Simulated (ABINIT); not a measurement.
G0W0 calculation of CaC₂ (part 1 of 3)

The run: G0W0 calculation of CaC₂ (3 atoms in the cell). Method and program: Kohn-Sham DFT of a periodic cell, LDA, PseudoDojo NC SR LDA v0.4.1 standard, G0W0, no spin polarisation (ABINIT 10.8.3).

The structure derives from a Materials Project entry.

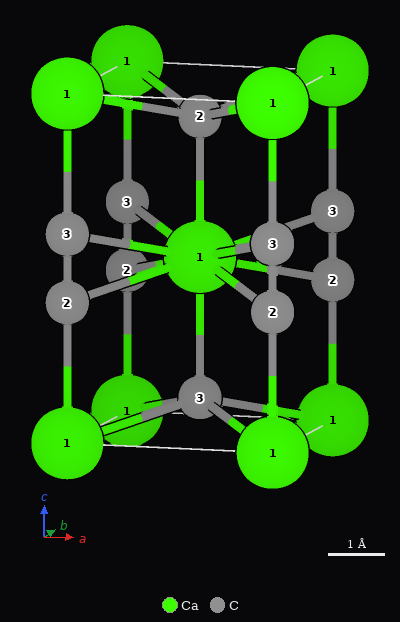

*The structure (ball-and-stick view of the cell 2 times as large as that of the calculation, set on its symmetry axes, seen slightly off an axis; atoms are numbered from 1 in the order of the input). An atom can appear more than once, as a periodic image.*

Input
```
# Datasets
ndtset 4

# Pseudopotentials
pp_dirpath "./"
pseudos "Ca.upf, C.upf"

# Structure
acell 4.2114770037 4.2114770037 4.2114770037 Angstrom
rprim
    -0.4592922145     0.4592922145     0.7603297465
     0.4592922145    -0.4592922145     0.7603297465
     0.4592922145     0.4592922145    -0.7603297465
ntypat 2
znucl 20 6
natom 3
typat 1 2 2
xred
            0.0            0.0            0.0
   0.4021072800   0.4021072800            0.0
   0.5978927200   0.5978927200            0.0

# Plane-wave basis
ecut 31.0

# k points
kptopt 1
ngkpt 4 4 4
nshiftk 1
shiftk 0.0 0.0 0.0
istwfk *1

# Exchange and correlation
ixc 7

# Bands and occupations
occopt 1

# SCF cycle
nstep 80
diemac 6.0

# Output
iomode 3
prteig 0
prtebands 0

# Dataset 1: ground state
nband1 9
tolvrs1 1.0e-12
prtden1 1
prtwf1 0

# Dataset 2: empty bands at fixed density
iscf2 -2
getden2 1
nband2 120
nbdbuf2 10
tolwfr2 1.0e-12
nstep2 120
prtden2 0

# Dataset 3: screening
optdriver3 3
getwfk3 2
nband3 110
ecuteps3 6.0
ecutwfn3 19.0
inclvkb3 2
ppmodel3 1

# Dataset 4: self-energy
optdriver4 4
getwfk4 2
nband4 110
ecuteps4 6.0
ecutsigx4 31.0
ecutwfn4 31.0
symsigma4 1
getscr4 3
ppmodel4 1
gw_qprange4 0
```

Hardware: 1 thread of Arm Neoverse V1, 24 GiB of memory available, shared host.

Launched with:
```bash
abinit run.abi > log 2>&1
```

The program's output
```
.Version 10.8.3 of ABINIT
 DATASET    1 : space group I4/m m m (#139); Bravais tI (body-center tetrag.)
================================================================================
 Values of the parameters that define the memory need for DATASET  1.
     intxc =       0    ionmov =       0      iscf =       7    lmnmax =       6
     lnmax =       6     mgfft =      40  mpssoang =       3    mqgrid =    3001
     natom =       3  nloc_mem =       1    nspden =       1   nspinor =       1
    nsppol =       1      nsym =      16    n1xccc =    2501    ntypat =       2
    occopt =       1   xclevel =       1
       mpw =        2688          nfft =       64000          nkpt =          13
================================================================================
================================================================================

 DATASET    2 : space group I4/m m m (#139); Bravais tI (body-center tetrag.)
================================================================================
 Values of the parameters that define the memory need for DATASET  2.
     intxc =       0    ionmov =       0      iscf =      -2    lmnmax =       6
     lnmax =       6     mgfft =      40  mpssoang =       3    mqgrid =    3001
     natom =       3  nloc_mem =       1    nspden =       1   nspinor =       1
    nsppol =       1      nsym =      16    n1xccc =    2501    ntypat =       2
    occopt =       1   xclevel =       1
       mpw =        2688          nfft =       64000          nkpt =          13
================================================================================
================================================================================

 DATASET    3 : space group I4/m m m (#139); Bravais tI (body-center tetrag.)
================================================================================
 Values of the parameters that define the memory need for DATASET  3.
     intxc =       0    ionmov =       0      iscf =       7    lmnmax =       6
     lnmax =       6     mgfft =      32  mpssoang =       3    mqgrid =    3001
     natom =       3  nloc_mem =       1    nspden =       1   nspinor =       1
    nsppol =       1      nsym =      16    n1xccc =    2501    ntypat =       2
    occopt =       1   xclevel =       1
       mpw =        1289          nfft =       32768          nkpt =          13
================================================================================
================================================================================

 DATASET    4 : space group I4/m m m (#139); Bravais tI (body-center tetrag.)
================================================================================
 Values of the parameters that define the memory need for DATASET  4.
     intxc =       0    ionmov =       0      iscf =       7    lmnmax =       6
     lnmax =       6     mgfft =      40  mpssoang =       3    mqgrid =    3001
     natom =       3  nloc_mem =       1    nspden =       1   nspinor =       1
    nsppol =       1      nsym =      16    n1xccc =    2501    ntypat =       2
    occopt =       1   xclevel =       1
       mpw =        2688          nfft =       64000          nkpt =          13
================================================================================
================================================================================

--------------------------------------------------------------------------------
------------- Echo of variables that govern the present computation ------------
--------------------------------------------------------------------------------
 -outvars: echo values of preprocessed input variables --------
            acell      7.9585381226E+00  7.9585381226E+00  7.9585381226E+00 Bohr
              amu      4.00780000E+01  1.20110000E+01
           diemac      6.00000000E+00
             ecut1     3.10000000E+01 Hartree
             ecut2     3.10000000E+01 Hartree
             ecut3     1.90000000E+01 Hartree
             ecut4     3.10000000E+01 Hartree
          ecuteps1     0.00000000E+00 Hartree
          ecuteps2     0.00000000E+00 Hartree
          ecuteps3     6.00000000E+00 Hartree
          ecuteps4     6.00000000E+00 Hartree
         ecutsigx1     0.00000000E+00 Hartree
         ecutsigx2     0.00000000E+00 Hartree
         ecutsigx3     0.00000000E+00 Hartree
         ecutsigx4     3.10000000E+01 Hartree
          ecutwfn1     0.00000000E+00 Hartree
          ecutwfn2     0.00000000E+00 Hartree
          ecutwfn3     1.90000000E+01 Hartree
          ecutwfn4     3.10000000E+01 Hartree
           getden1          0
           getden2          1
           getden3          0
           getden4          0
           getscr1          0
           getscr2          0
           getscr3          0
           getscr4          3
           getwfk1          0
           getwfk2          0
           getwfk3          2
           getwfk4          2
             iscf1          7
             iscf2         -2
             iscf3          7
             iscf4          7
              ixc           7
           jdtset        1    2    3    4
         kptrlatt        4    0    0      0    4    0      0    0    4
          kptrlen      2.92423568E+01
            natom           3
            nband1          9
            nband2        120
            nband3        110
            nband4        110
           nbdbuf1          0
           nbdbuf2         10
           nbdbuf3          0
           nbdbuf4          0
           ndtset           4
            ngfft1         40      40      40
            ngfft2         40      40      40
            ngfft3         32      32      32
            ngfft4         40      40      40
             nkpt          13
           npweps1          0
           npweps2          0
           npweps3        223
           npweps4        223
          npwsigx1          0
          npwsigx2          0
          npwsigx3          0
          npwsigx4       2655
            nstep1         80
            nstep2        120
            nstep3         80
            nstep4         80
             nsym          16
           ntypat           2
        optdriver1          0
        optdriver2          0
        optdriver3          3
        optdriver4          4
           prtden1          1
           prtden2          0
           prtden3          1
           prtden4          1
        prtebands           0
           prteig           0
            prtwf1          0
            prtwf2          1
            prtwf3          1
            prtwf4          1
            rprim     -4.5929221450E-01  4.5929221450E-01  7.6032974650E-01
                       4.5929221450E-01 -4.5929221450E-01  7.6032974650E-01
                       4.5929221450E-01  4.5929221450E-01 -7.6032974650E-01
          spgroup         139
           tolvrs1     1.00000000E-12
           tolvrs2     0.00000000E+00
           tolvrs3     0.00000000E+00
           tolvrs4     0.00000000E+00
           tolwfr1     0.00000000E+00
           tolwfr2     1.00000000E-12
           tolwfr3     0.00000000E+00
           tolwfr4     0.00000000E+00
            typat      1  2  2
           xangst      0.0000000000E+00  0.0000000000E+00  0.0000000000E+00
                       1.2457831873E-16 -1.6356556219E-16  2.5751844840E+00
                      -1.5052822830E-17 -4.2917251814E-17  3.8290380012E+00
            xcart      0.0000000000E+00  0.0000000000E+00  0.0000000000E+00
                       2.3541890363E-16 -3.0909411617E-16  4.8663933985E+00
                      -2.8445712570E-17 -8.1101852005E-17  7.2358331479E+00
             xred      0.0000000000E+00  0.0000000000E+00  0.0000000000E+00
                       4.0210728000E-01  4.0210728000E-01 -1.0077876154E-17
                       5.9789272000E-01  5.9789272000E-01 -1.4984779150E-17
            znucl       20.00000    6.00000

================================================================================

 chkinp: Checking input parameters for consistency, jdtset=   1.

 chkinp: Checking input parameters for consistency, jdtset=   2.

 chkinp: Checking input parameters for consistency, jdtset=   3.

 chkinp: Checking input parameters for consistency, jdtset=   4.

================================================================================
== DATASET  1 ==================================================================

--- !DatasetInfo
iteration_state: {dtset: 1, }
dimensions: {natom: 3, nkpt: 13, mband: 9, nsppol: 1, nspinor: 1, nspden: 1, mpw: 2688, }
cutoff_energies: {ecut:  31.0, pawecutdg:  -1.0, }
electrons: {nelect:   1.80000000E+01, charge:   0.00000000E+00, occopt:   1.00000000E+00, tsmear:   1.00000000E-02, }
meta: {optdriver: 0, ionmov: 0, optcell: 0, iscf: 7, paral_kgb: 0, }
...

 Exchange-correlation functional for the present dataset will be:
  LDA: Perdew-Wang 92 LSD fit to Ceperley-Alder data - ixc=7
  J.P.Perdew and Y.Wang, PRB 45, 13244 (1992)

 Real(R)+Recip(G) space primitive vectors, cartesian coordinates (Bohr,Bohr^-1):
 R(1)= -3.6552946  3.6552946  6.0511133  G(1)=  0.0000000  0.1367879  0.0826294
 R(2)=  3.6552946 -3.6552946  6.0511133  G(2)=  0.1367879  0.0000000  0.0826294
 R(3)=  3.6552946  3.6552946 -6.0511133  G(3)=  0.1367879  0.1367879  0.0000000
 Unit cell volume ucvol=  3.2340002E+02 bohr^3
 Angles (23,13,12)=  1.25317110E+02  1.25317110E+02  8.10134475E+01 degrees

 getcut: wavevector=  0.0000  0.0000  0.0000  ngfft=  40  40  40
         ecut(hartree)=     31.000   => boxcut(ratio)=   2.00683

--- Pseudopotential description ------------------------------------------------
- pspini: atom type   1  psp file is ./Ca.upf
  20.00000  10.00000  180309                  znucl, zion, pspdat
12 -1012 2 -1 1724                            pspcod,pspxc,lmax,lloc,mmax
     nproj     2     2     2

- pspini: atom type   2  psp file is ./C.upf
   6.00000   4.00000  180309                  znucl, zion, pspdat
12 -1012 1 -1 1234                            pspcod,pspxc,lmax,lloc,mmax
     nproj     2     2     0

   3.81893493E+02                                ecore*ucvol(ha*bohr**3)
--------------------------------------------------------------------------------

================================================================================

--- !BeginCycle
iteration_state: {dtset: 1, }
solver: {iscf: 7, nstep: 80, nline: 4, wfoptalg: 0, }
tolerances: {tolvrs: 1.00E-12, }
...

     iter   Etot(hartree)      deltaE(h)  residm     vres2
 ETOT  1  -50.579327054309    -5.058E+01 7.486E-02 6.834E+02
 ETOT  2  -50.676562510807    -9.724E-02 3.385E-03 2.703E+02
 ETOT  3  -50.724256702990    -4.769E-02 1.458E-03 1.118E+00
 ETOT  4  -50.724752295691    -4.956E-04 9.218E-05 5.241E-02
 ETOT  5  -50.724755203185    -2.907E-06 5.139E-06 3.551E-02
 ETOT  6  -50.724762183082    -6.980E-06 9.556E-07 4.055E-05
 ETOT  7  -50.724762258858    -7.578E-08 1.012E-07 3.965E-05
 ETOT  8  -50.724762267398    -8.540E-09 1.253E-08 1.546E-07
 ETOT  9  -50.724762267888    -4.899E-10 1.227E-09 8.676E-08
 ETOT 10  -50.724762267954    -6.629E-11 1.922E-10 1.644E-10
 ETOT 11  -50.724762267959    -4.292E-12 1.952E-11 5.636E-12
 ETOT 12  -50.724762267962    -3.702E-12 3.049E-12 2.654E-11
 ETOT 13  -50.724762267961     1.236E-12 3.022E-13 1.043E-12
 ETOT 14  -50.724762267962    -8.029E-13 5.055E-14 7.630E-14

 At SCF step   14       vres2   =  7.63E-14 < tolvrs=  1.00E-12 =>converged.

 Cartesian components of stress tensor (hartree/bohr^3)
  sigma(1 1)=  1.86323788E-04  sigma(3 2)=  0.00000000E+00
  sigma(2 2)=  1.86323788E-04  sigma(3 1)=  0.00000000E+00
  sigma(3 3)=  2.07207334E-04  sigma(2 1)=  0.00000000E+00

--- !ResultsGS
iteration_state: {dtset: 1, }
comment   : Summary of ground state results
lattice_vectors:
- [ -3.6552946,   3.6552946,   6.0511133, ]
- [  3.6552946,  -3.6552946,   6.0511133, ]
- [  3.6552946,   3.6552946,  -6.0511133, ]
lattice_lengths: [   7.95854,    7.95854,    7.95854, ]
lattice_angles: [125.317, 125.317,  81.013, ] # degrees, (23, 13, 12)
lattice_volume:   3.2340002E+02
convergence: {deltae: -8.029E-13, res2:  7.630E-14, residm:  5.055E-14, diffor: null, }
etotal    :  -5.07247623E+01
entropy   :   0.00000000E+00
fermie    :   1.07654482E-01
cartesian_stress_tensor: # hartree/bohr^3
- [  1.86323788E-04,   0.00000000E+00,   0.00000000E+00, ]
- [  0.00000000E+00,   1.86323788E-04,   0.00000000E+00, ]
- [  0.00000000E+00,   0.00000000E+00,   2.07207334E-04, ]
pressure_GPa:  -5.6866E+00
xred      :
- [  0.0000E+00,   0.0000E+00,   0.0000E+00, Ca]
- [  4.0211E-01,   4.0211E-01,  -1.0078E-17,  C]
- [  5.9789E-01,   5.9789E-01,  -1.4985E-17,  C]
cartesian_forces: # hartree/bohr
- [  5.75501902E-31,  -2.89120579E-19,  -2.89120579E-19, ]
- [ -8.54199883E-21,   1.43706090E-18,  -6.37382263E-03, ]
- [  8.54199883E-21,  -1.14794032E-18,   6.37382263E-03, ]
force_length_stats: {min:   4.08878244E-19, max:   6.37382263E-03, mean:   4.24921508E-03, }
...

 Integrated electronic density in atomic spheres:
 ------------------------------------------------
 Atom  Sphere_radius  Integrated_density
    1        2.00000          7.57187766
    2        2.00000          4.21664283
    3        2.00000          4.21664283
================================================================================

 ----iterations are completed or convergence reached----

 Mean square residual over all n,k,spin=   44.091E-17; max=  50.549E-15
 reduced coordinates (array xred) for    3 atoms
       0.000000000000      0.000000000000      0.000000000000
       0.402107280000      0.402107280000     -0.000000000000
       0.597892720000      0.597892720000     -0.000000000000
 rms dE/dt=  3.1491E-02; max dE/dt=  3.8569E-02; dE/dt below (all hartree)
    1      -0.000000000000     -0.000000000000     -0.000000000000
    2       0.038568722689      0.038568722689     -0.038568722689
    3      -0.038568722689     -0.038568722689      0.038568722689

 cartesian coordinates (angstrom) at end:
    1      0.00000000000000     0.00000000000000     0.00000000000000
    2      0.00000000000000    -0.00000000000000     2.57518448404971
    3     -0.00000000000000    -0.00000000000000     3.82903800117789

 cartesian forces (hartree/bohr) at end:
    1      0.00000000000000    -0.00000000000000    -0.00000000000000
    2     -0.00000000000000     0.00000000000000    -0.00637382262520
    3      0.00000000000000    -0.00000000000000     0.00637382262520
 frms,max,avg= 3.0046488E-03 6.3738226E-03   0.000E+00  0.000E+00  0.000E+00 h/b

 cartesian forces (eV/Angstrom) at end:
    1      0.00000000000000    -0.00000000000000    -0.00000000000000
    2     -0.00000000000000     0.00000000000000    -0.32775513733736
    3      0.00000000000000    -0.00000000000000     0.32775513733736
 frms,max,avg= 1.5450525E-01 3.2775514E-01   0.000E+00  0.000E+00  0.000E+00 e/A
 length scales=  7.958538122552  7.958538122552  7.958538122552 bohr
              =  4.211477003700  4.211477003700  4.211477003700 angstroms
 Fermi (or HOMO) energy (hartree) =   0.10765   Average Vxc (hartree)=  -0.36404
 Eigenvalues (hartree) for nkpt=  13  k points:
 kpt#   1, nband=  9, wtk=  0.01563, kpt=  0.0000  0.0000  0.0000 (reduced coord)
  -1.30995   -0.62077   -0.62077   -0.61658   -0.36069    0.00761    0.03142    0.07176
   0.07176
 prteigrs : prtvol=0 or 1, do not print more k-points.

--- !EnergyTerms
iteration_state     : {dtset: 1, }
comment             : Components of total free energy in Hartree
kinetic             :  2.11948705754210E+01
hartree             :  1.04831587640800E+01
xc                  : -1.14288092821214E+01
Ewald energy        : -3.46605594987118E+01
psp_core            :  1.18087034243859E+00
local_psp           : -4.02112825331875E+01
non_local_psp       :  2.71698936411925E+00
total_energy        : -5.07247622679620E+01
total_energy_eV     : -1.38029109830908E+03
band_energy         : -6.81060927368416E+00
...

 Cartesian components of stress tensor (hartree/bohr^3)
  sigma(1 1)=  1.86323788E-04  sigma(3 2)=  0.00000000E+00
  sigma(2 2)=  1.86323788E-04  sigma(3 1)=  0.00000000E+00
  sigma(3 3)=  2.07207334E-04  sigma(2 1)=  0.00000000E+00

-Cartesian components of stress tensor (GPa)         [Pressure= -5.6866E+00 GPa]
- sigma(1 1)=  5.48183511E+00  sigma(3 2)=  0.00000000E+00
- sigma(2 2)=  5.48183511E+00  sigma(3 1)=  0.00000000E+00
- sigma(3 3)=  6.09625024E+00  sigma(2 1)=  0.00000000E+00

================================================================================
== DATASET  2 ==================================================================
```
